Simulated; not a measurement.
# VMo3Se8: further runs on a relaxed guess

The task, for VMo3Se8: compute bands, density of states and charges and get the carriers' masses.

Program: an electronic-structure code. Level of theory: DFT PBE, scalar-relativistic, plane waves, PAW. These are calculated values, not measurements.

## (1) The starting structure

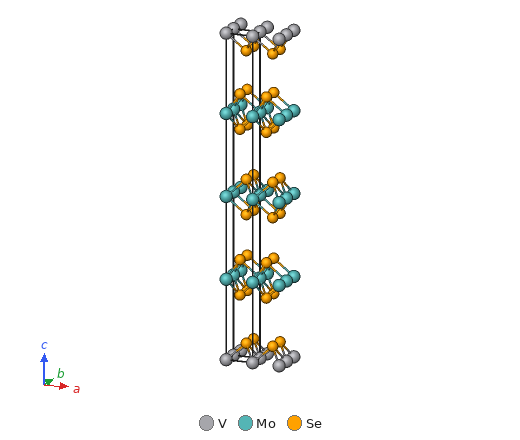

The starting structure, seen slightly off an axis (vanadium grey, molybdenum teal, selenium orange). 2×2×1 cells are drawn. Atoms on the faces are drawn again on the opposite ones.

Structure file:

```xyz
12
Lattice="3.3248 0.0000 0.0000 -1.6624 2.8794 0.0000 0.0000 0.0000 30.7826" Properties=species:S:1:pos:R:3 pbc="T T T"
V     0.0000    0.0000    0.0000
Mo    0.0000    0.0000   23.2052
Mo    0.0000    0.0000    7.5774
Mo    0.0000    0.0000   15.3913
Se    0.0000    1.9196   24.8723
Se    0.0000    1.9196    9.2447
Se    1.6624    0.9598   29.1803
Se    1.6624    0.9598   13.7241
Se    1.6624    0.9598    1.6023
Se    1.6624    0.9598   17.0585
Se    0.0000    1.9196   21.5379
Se    0.0000    1.9196    5.9103
```

The cell was relaxed beforehand at this level, from a generated guess; it is a trial structure. At a tolerance of 0.02 Å it has space group P-6m2 (No. 187); it has 24.56 Å³/atom, an uncorrected energy of -0.69 eV/atom over the elements.

## (2) Electronic structure at the relaxed geometry

The input, input.yaml:

```yaml
crystal:
  lattice:
    - [3.3248091376, 0.0, 0.0]
    - [-1.6624045688, 2.8793691759, 0.0]
    - [0.0, 0.0, 30.7826209673]
  atoms:
    - { symbol: V, position: [0.0, 0.0, 0.0], spin: 1.0 }
    - { symbol: Mo, position: [0.0, 0.0, 0.753841274] }
    - { symbol: Mo, position: [0.0, 0.0, 0.246158726] }
    - { symbol: Mo, position: [0.0, 0.0, 0.5] }
    - { symbol: Se, position: [0.3333333333, 0.6666666667, 0.8079986147] }
    - { symbol: Se, position: [0.3333333333, 0.6666666667, 0.3003214336] }
    - { symbol: Se, position: [0.6666666667, 0.3333333333, 0.9479486917] }
    - { symbol: Se, position: [0.6666666667, 0.3333333333, 0.4458396313] }
    - { symbol: Se, position: [0.6666666667, 0.3333333333, 0.0520513083] }
    - { symbol: Se, position: [0.6666666667, 0.3333333333, 0.5541603687] }
    - { symbol: Se, position: [0.3333333333, 0.6666666667, 0.6996785664] }
    - { symbol: Se, position: [0.3333333333, 0.6666666667, 0.1920013853] }
basis:
  ecutwfc: 420
kpoints:
  mp_grid: { grid: [12, 12, 2] }
  band_path:
    path:
      - [[0.0, 0.0, 0.0], [0.5, 0.0, 0.0], [0.33333333, 0.33333333, 0.0], [0.0, 0.0, 0.0], [0.0, 0.0, 0.5], [0.5, 0.0, 0.5], [0.33333333, 0.33333333, 0.5], [0.0, 0.0, 0.5]]
      - [[0.5, 0.0, 0.5], [0.5, 0.0, 0.0]]
      - [[0.33333333, 0.33333333, 0.5], [0.33333333, 0.33333333, 0.0]]
    npoints: 10
hamiltonian:
  xc: pbe
scf:
  occupations: { method: gaussian, width: 0.1 }
  n_extra_bands: 30
output:
  forces: true
  stress: true
  eigenvalues: true
  populations: true
  dos: { projected: true, de: 0.02, nscf_kmesh: { grid: [15, 15, 3] } }
  bader: false
  write_density: true
  write_potential: true
  elf: true
  volumetric_format: npy
magnetization:
  spin_polarized: true
checkpoint:
  read: start.run
  write: ck
  compress: false
  write_wavefunctions: false
  write_every: 100000
```

Launch:

```sh
$ dft run input.yaml --threads 4 --pin off --max-ram 8192MiB --backend cpu --events-out ev --progress --plain --runs-dir out
```

Output:

```text
Warning: checkpoint.read: spin seed differs: saved 538877381445…, current 0829cc4527a0…; the loaded state replaces the seed-built initial guess (but the starting_ns of a DFT+U solve that opens without the state's occupation matrices), so the run may converge into the producing seed's basin, or, where the symmetry group that follows from this deck's starting moments and starting_ns does not hold the saved magnetisation, lose that magnetisation at its first build. Where atoms have moved since the state was saved, this difference can also decide whether moments are moved with them. A self-consistent run of this deck without the state starts from its starting moments and, under a DFT+U term, its starting_ns
Warning: RAYON_NUM_THREADS=4 ignored (pool sized by the plan → 4); use --threads N
scf.n_extra_bands = 30 over 92 filled bands (N_el = 183.0): the run solves 122 bands
Engine: dft, x86_64-unknown-linux-gnu
Pseudopotentials: kind: paw
Pseudopotential: V, paw, valence charge 13, recommended cutoff 420 eV (normal), V.paw
Pseudopotential: Mo, paw, valence charge 14, recommended cutoff 420 eV (normal), Mo.paw
Pseudopotential: Se, paw, valence charge 16, recommended cutoff 420 eV (normal), Se.paw
Functional definition: PBE
  parameter kappa = 0.804
  parameter beta = 0.06672455060314922
  exchange = pbe_x(kappa = kappa, mu = beta*pi^2/3)
  correlation = pbe_c(beta = beta)
Crystal: 12 atoms, lattice volume = 294.693 Å³
Basis set: ecut = 420 eV, 5827 PW (Γ), exchange–correlation on 48×48×432 points (8 copies of the dense FFT grid, shifted against one another)
Bands: 122, of which v1, the nominal top of the filled ones, is band 92 counted from 1 (91 counted from 0)
Symmetry: 12 space group operations
Space group: P-6m2 (ITA 187), of the structure as read, at distance tolerance 6.7e-5 Å
Magnetic group: BNS 187.209 (UNI 1439), of the structure as read, at distance tolerance 6.7e-5 Å
k-points: 38 of 288 (time reversal used)
Non-local potential: V, projectors of the file, l = 0: 3, l = 1: 2, l = 2: 3, l = 3: 1
Non-local potential: Mo, projectors of the file, l = 0: 3, l = 1: 2, l = 2: 2, l = 3: 1
Non-local potential: Se, projectors of the file, l = 0: 2, l = 1: 2, l = 2: 3, l = 3: 1
PAW form: soft (Blöchl's): semilocal exchange-correlation on the pseudo side does not see the compensation charge
PAW one-centre angular grid: V, 590 points (default); XC on 64 Gauss nodes
PAW one-centre angular grid: Mo, 590 points (default); XC on 64 Gauss nodes
PAW one-centre angular grid: Se, 590 points (default); XC on 64 Gauss nodes
Initial density: read from a saved state, or passed on in memory by an earlier SCF of this step, an earlier step, the calling program or the single point that the run made first
Starting moments: Σ|m| = 1 μB on 1 of 12 sites; this step starts from the density that it was given
Initial wavefunctions: pseudopotential atomic-orbital guess
Functional: x = pbe(κ = 0.804, μ = 0.2195149727645171), c = pbe(β = 0.06672455060314922)
iter 1 solved again at ethr=6.18e-8 eV; its pass at ethr=3.10e-3 eV (dr2=1.13e-4 eV) is discarded
SCF iter   1: F=—  HF=-61541.406695 eV  |F-HF|=—  |Δ(HF+E_count)|=         —  Δρ=2.41e-7 (↑2.41e-7 ↓2.11e-7)  dr2=7.53e-10  dr2_m=2.30e-12  M=0.988 μB ∫|m|=1.291 μB  β_m=0.30  ethr=6.18e-8  ⟨swp⟩=4.0  Hψ=63266  notcnv=0
eigensolver tolerance schedule: the retry pair's looser diagonalisation over-reported the residual by 150223.32 of it (diagonalisation noise at an unbounded share of the residual, at the tolerance the schedule requests for it); recorded, not acted on — ethr = c·dr2/N_el stays at c = 1.0e-1
preconditioner: auto → Resta (q_TF=auto, 2.520 Å⁻¹)  ε∞=4.4  [insulator: Δε(μ)=0.158 eV  Ē_g=9.844 eV  σ=0.100 eV  W_gap=0.73  n_scr=102 (ndim 8)  ℏωp=18.2 eV  f_vac=0.221  D(μ)=0.48/eV (n_scr^D=4)  ε∞_Penn≈4.4]
spin=Collinear: Resta preconditioning applied to the charge; magnetization (m = ρ↑ − ρ↓) channel mixes plain (no charge-response kernel on spin).
SCF iter   2: F=—  HF=-61541.406664 eV  |F-HF|=—  |Δ(HF+E_count)|=   3.09e-5  Δρ=1.47e-7 (↑1.47e-7 ↓1.24e-7)  dr2=3.05e-10  dr2_m=7.66e-13  M=0.988 μB ∫|m|=1.291 μB  β_m=0.25  ethr=1.00e-12  ⟨swp⟩=13.8  Hψ=62893  notcnv=0
SCF iter   3: F=-61541.406664 eV  HF=-61541.406664 eV  |F-HF|=4.37e-11  |Δ(HF+E_count)|=  2.91e-11  Δρ=5.40e-8 (↑5.40e-8 ↓5.12e-8)  dr2=4.30e-11  dr2_m=7.04e-14  M=0.988 μB ∫|m|=1.291 μB  ethr=1.00e-12  ⟨swp⟩=4.2  Hψ=34798  notcnv=0
SCF 1 converged in 3 iterations: F = -61541.406664 eV  dr2 = 4.30e-11
NSCF: frozen V_eff on 93 k-points
NSCF: frozen V_eff on 54 k-points
SCF converged after 3 iterations
Magnetization: 0.9882 μB (91.9941 up, 91.0059 down)
Absolute magnetization: 1.2843 μB (∫|ρ↑−ρ↓|, with the PAW one-centre terms)
Spin contamination: 0.0348 ħ² per cell (⟨S²⟩ above its minimum at these occupations)
Per-site moments (μB) at R_I (Å): [(0.9074419075372856, 1.0314209808984576), (9.646769582795016e-5, 1.0487583522258215), (9.646769582765351e-5, 1.0487583522258213), (-2.2188400121268673e-5, 1.048783564021873), (0.0002976265059121528, 1.0487583522258215), (-9.378327943078364e-6, 1.0488030387693004), (-0.05165943088637522, 1.0314209808984578), (-1.6766940604050992e-6, 1.048783564021873), (-0.05165943088637572, 1.0314209808984576), (-1.6766940607430023e-6, 1.048783564021873), (-9.37832794347999e-6, 1.0488030387692997), (0.0002976265059119323, 1.0487583522258213)]
Free energy (F): -61541.406664 eV
Harris-Foulkes:  -61541.406664 eV  (|F-HF|=4.37e-11)
Internal energy: -61541.404246 eV  (E = F + TS)
E sigma→0 (E₀):  -61541.405455 eV
Entropy (-TS):   -0.002418 eV (-0.201 meV/atom)
Fermi energy:    8.674956 eV
--- Per-component energies (eV) ---
  E_band       = -3911.850983
  E_kinetic    = 2606.952722
  E_local      = -32485.806870  (includes V_loc(G=0)·N_el)
  E_nonlocal   = -4380.494375
  E_hartree    = 15433.152610
  E_xc         = -1515.504093
  E_vxc        = -1639.019780  (∫ρ·V_xc dr)
  E_paw        = -26007.997842  (= ΣΔE_a)
  E_vpaw       = 1120.216851  (= ΣTr[D̂ρ^β])
  E_aug_tail   = -0.004289  (compensation charges beyond the density's cutoff)
  E_ewald      = -15191.702109
  E_smearing   = -0.002418  (= −TS)
  E_closure    = 0.000000  (closes the sum)
  Σ components = -61541.406664   (vs F -61541.406664, Δ=0.00e0)
--- Forces (eV/Å), atoms counted from 1 ---
  atom   1  V      0.00000000    -0.00000000    -0.00000000
  atom   2  Mo    -0.00000000    -0.00000000    -0.00425246
  atom   3  Mo     0.00000000    -0.00000000     0.00425246
  atom   4  Mo     0.00000000    -0.00000000     0.00000000
  atom   5  Se    -0.00000000    -0.00000000     0.00629806
  atom   6  Se     0.00000000    -0.00000000     0.00157959
  atom   7  Se    -0.00000000     0.00000000     0.00489258
  atom   8  Se    -0.00000000     0.00000000    -0.00250562
  atom   9  Se    -0.00000000     0.00000000    -0.00489258
  atom  10  Se     0.00000000     0.00000000     0.00250562
  atom  11  Se     0.00000000    -0.00000000    -0.00157959
  atom  12  Se     0.00000000    -0.00000000    -0.00629806
  max |Σ_I F_I| component: 2.43e-17 eV/Å
--- Stress (GPa, compression-positive) ---
       -0.005252       0.000000      -0.000000
        0.000000      -0.005252       0.000000
       -0.000000       0.000000       0.012468
  P = ⅓ Tr σ = 0.0007 GPa (0.007 kbar)
--- Band table (eV; the first three rows and the last of 76) ---
  k-point 0 ↑: bands = ["-56.1066", "-52.2855", "-52.2579", "-52.2579", "-38.8100", "-38.8100", "-38.8097", "-38.8097", "-38.7838", "-38.7838", "-38.7838", "-38.7838", "-38.7795", "-38.7795", "-38.7795", "-38.7795", "-38.7692", "-38.7692", "-38.7682", "-38.7682", "-38.7533", "-38.7512", "-38.7427", "-38.7427", "-38.7427", "-38.7427", "-38.7385", "-38.7385", "-38.7385", "-38.7385", "-38.7265", "-38.7265", "-38.7219", "-38.7219", "-38.6112", "-38.6112", "-38.6108", "-38.6108", "-38.5728", "-38.5728", "-38.5715", "-38.5715", "-38.5590", "-38.5557", "-29.9572", "-29.9572", "-29.8673", "-26.4214", "-26.3936", "-26.3936", "-26.2636", "-26.2636", "-26.2362", "-26.2362", "-26.2362", "-26.2362", "-5.5895", "-5.5597", "-5.5589", "-5.4541", "-4.5942", "-4.5616", "-4.5599", "-4.4362", "3.1443", "3.2280", "3.2643", "3.5346", "6.4222", "6.4222", "6.4498", "6.4498", "6.4498", "6.4498", "6.4942", "6.7730", "6.8540", "6.9048", "6.9048", "7.2920", "7.3950", "7.3950", "7.4229", "7.4229", "7.4229", "7.4229", "7.8574", "7.8574", "8.1972", "8.4155", "8.4349", "8.5905", "11.2762", "11.2762", "11.3392", "11.3392", "11.3722", "11.3722", "11.4014", "11.4014", "11.4019", "11.4019", "11.6091", "11.6091", "11.6379", "11.6379", "11.6381", "11.6381", "13.5168", "13.9312", "13.9337", "14.5062", "15.1657", "15.3366", "15.5314", "15.6636", "16.9906", "17.0420", "17.0526", "17.2213", "19.0633", "19.0633"]
[... 3 lines left out ...]
--- Löwdin populations: 12 sites ---
  site symbol       q [e]    m [muB]
     0      V     12.3615     1.1538
     1     Mo     13.7411     0.0002
     2     Mo     13.7411     0.0002
     3     Mo     13.7411    -0.0000
     4     Se     16.0408     0.0002
     5     Se     16.0454    -0.0000
     6     Se     16.2257    -0.0961
     7     Se     16.0440    -0.0000
     8     Se     16.2257    -0.0961
     9     Se     16.0440    -0.0000
    10     Se     16.0454    -0.0000
    11     Se     16.0408     0.0002
  spilling = 0.003844 (of n_electrons = 183.000000)
```

Run time: 7.8 min. Hardware: 4 threads of Intel Xeon at 2.50GHz (Skylake/Cascade Lake), shared host; peak memory 3.3 GiB.

start.run is the saved state of the run that this one goes on from.

By site:

```
atom  moment in the atom's sphere (μB)  Löwdin electrons
  V1                              0.91             12.36
 Mo2                              0.00             13.74
 Mo3                              0.00             13.74
 Mo4                              0.00             13.74
 Se5                              0.00             16.04
 Se6                              0.00             16.05
 Se7                             -0.05             16.23
 Se8                              0.00             16.04
 Se9                             -0.05             16.23
Se10                              0.00             16.04
Se11                              0.00             16.05
Se12                              0.00             16.04
```

The Löwdin counts miss 0.70 of the 183 electrons, which the atomic orbitals do not span, so they are no charges.

From bands.tsv, the levels nearest the gap at the path's corners, in eV from the valence-band top:

```
point  band 90 dn  band 91 up  band 91 dn  band 92 up  band 92 dn  band 93 up  band 94 up  band 95 up
    Γ       -0.18       -0.16       -0.12        0.00        0.99        2.69        2.69        2.75
    M       -0.68       -0.69       -0.65       -0.66        0.18        0.98        1.20        1.82
    K       -0.01       -0.01       -0.01       -0.01        0.88        0.67        1.40        1.43
    Γ       -0.18       -0.16       -0.12        0.00        0.99        2.69        2.69        2.75
    A       -0.22       -0.09       -0.09       -0.01        0.99        2.69        2.69        2.75
    L       -0.67       -0.68       -0.65       -0.66        0.18        0.98        1.20        1.82
    H       -0.01       -0.01       -0.01       -0.01        0.88        0.67        1.40        1.43
    A       -0.22       -0.09       -0.09       -0.01        0.99        2.69        2.69        2.75
    L       -0.67       -0.68       -0.65       -0.66        0.18        0.98        1.20        1.82
    M       -0.68       -0.69       -0.65       -0.66        0.18        0.98        1.20        1.82
    H       -0.01       -0.01       -0.01       -0.01        0.88        0.67        1.40        1.43
    K       -0.01       -0.01       -0.01       -0.01        0.88        0.67        1.40        1.43
```

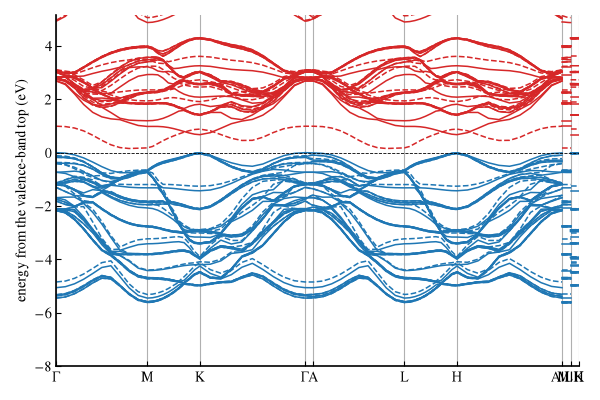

Bands along the path; filled bands blue, empty bands red. Spin down is dashed. Deeper bands lie below the window drawn.

States per cell in windows of 1 eV, from dos.tsv and pdos.tsv (zero at the valence-band top):

```
from  to  total  V 3d  Mo 4d  Se 4p
  -5  -4   9.30  0.38   2.05   6.29
  -4  -3  10.73  0.40   2.24   7.02
  -3  -2   9.54  0.60   2.94   5.71
  -2  -1  13.43  1.20   2.89   8.84
  -1   0   9.16  1.10   4.18   3.57
   0   1   1.27  1.05   0.01   0.14
   1   2   7.43  1.45   3.63   2.05
   2   3  15.04  2.45   6.41   5.29
   3   4   8.26  0.95   2.86   3.95
   4   5   1.06  0.00   0.51   0.42
   5   6   2.09  0.03   0.05   0.17
```

Below -5 eV lie 131 or so more states.

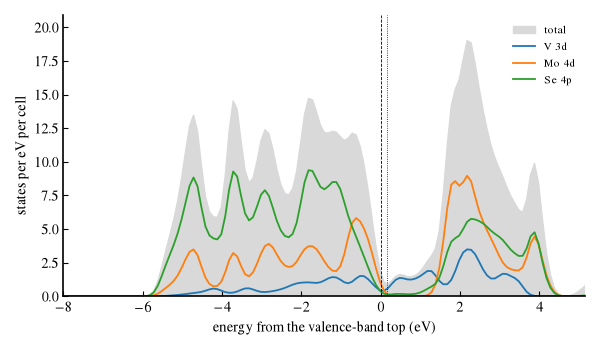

Total and projected density of states, smoothed over about 0.40 eV. The dotted line marks the lowest empty level found on the path.

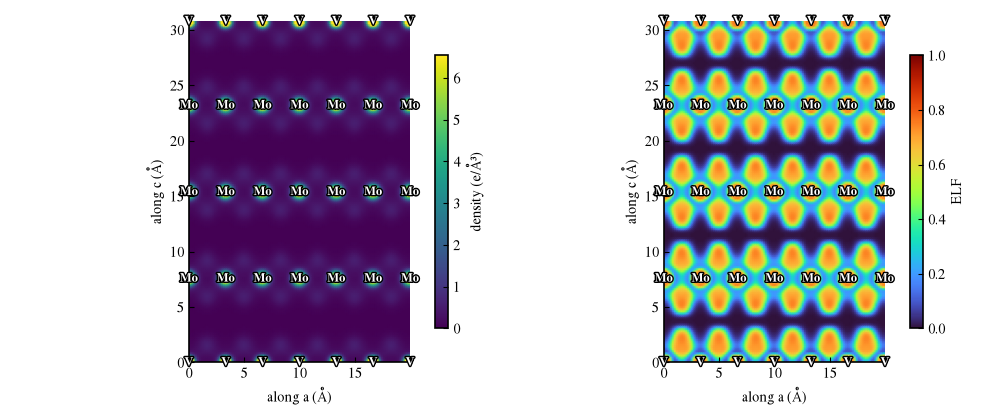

Density (left) and ELF (right) in a lattice plane of the grid's cell (edges 3.32 and 30.78 Å, at 0.000 of the third edge), which holds V and Mo. Only atoms in the plane are labelled; the density scale stops at 6.54 e/Å³. Both are smooth fields of the valence electrons: close to the nuclei they are not physical.

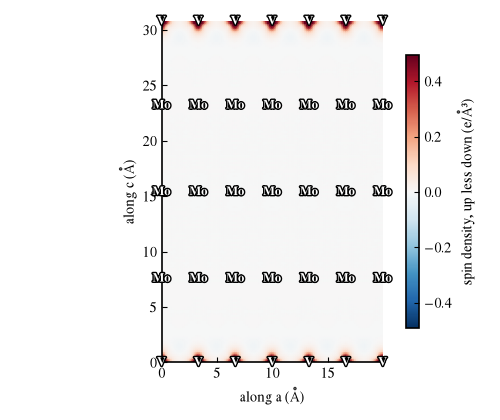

Spin density in a lattice plane of the grid's cell (edges 3.32 and 30.78 Å, at 0.000 of the third edge), which holds V and Mo.

Outside the cores ELF peaks at 0.90 beside Se, off the lines to its neighbours, 0.9 Å from Se; 0.80 on the Se–V line, 0.8 Å from Se; 0.79 on the Se–Mo line, 0.9 Å from Se.

(Continued in part 2 of 2.)
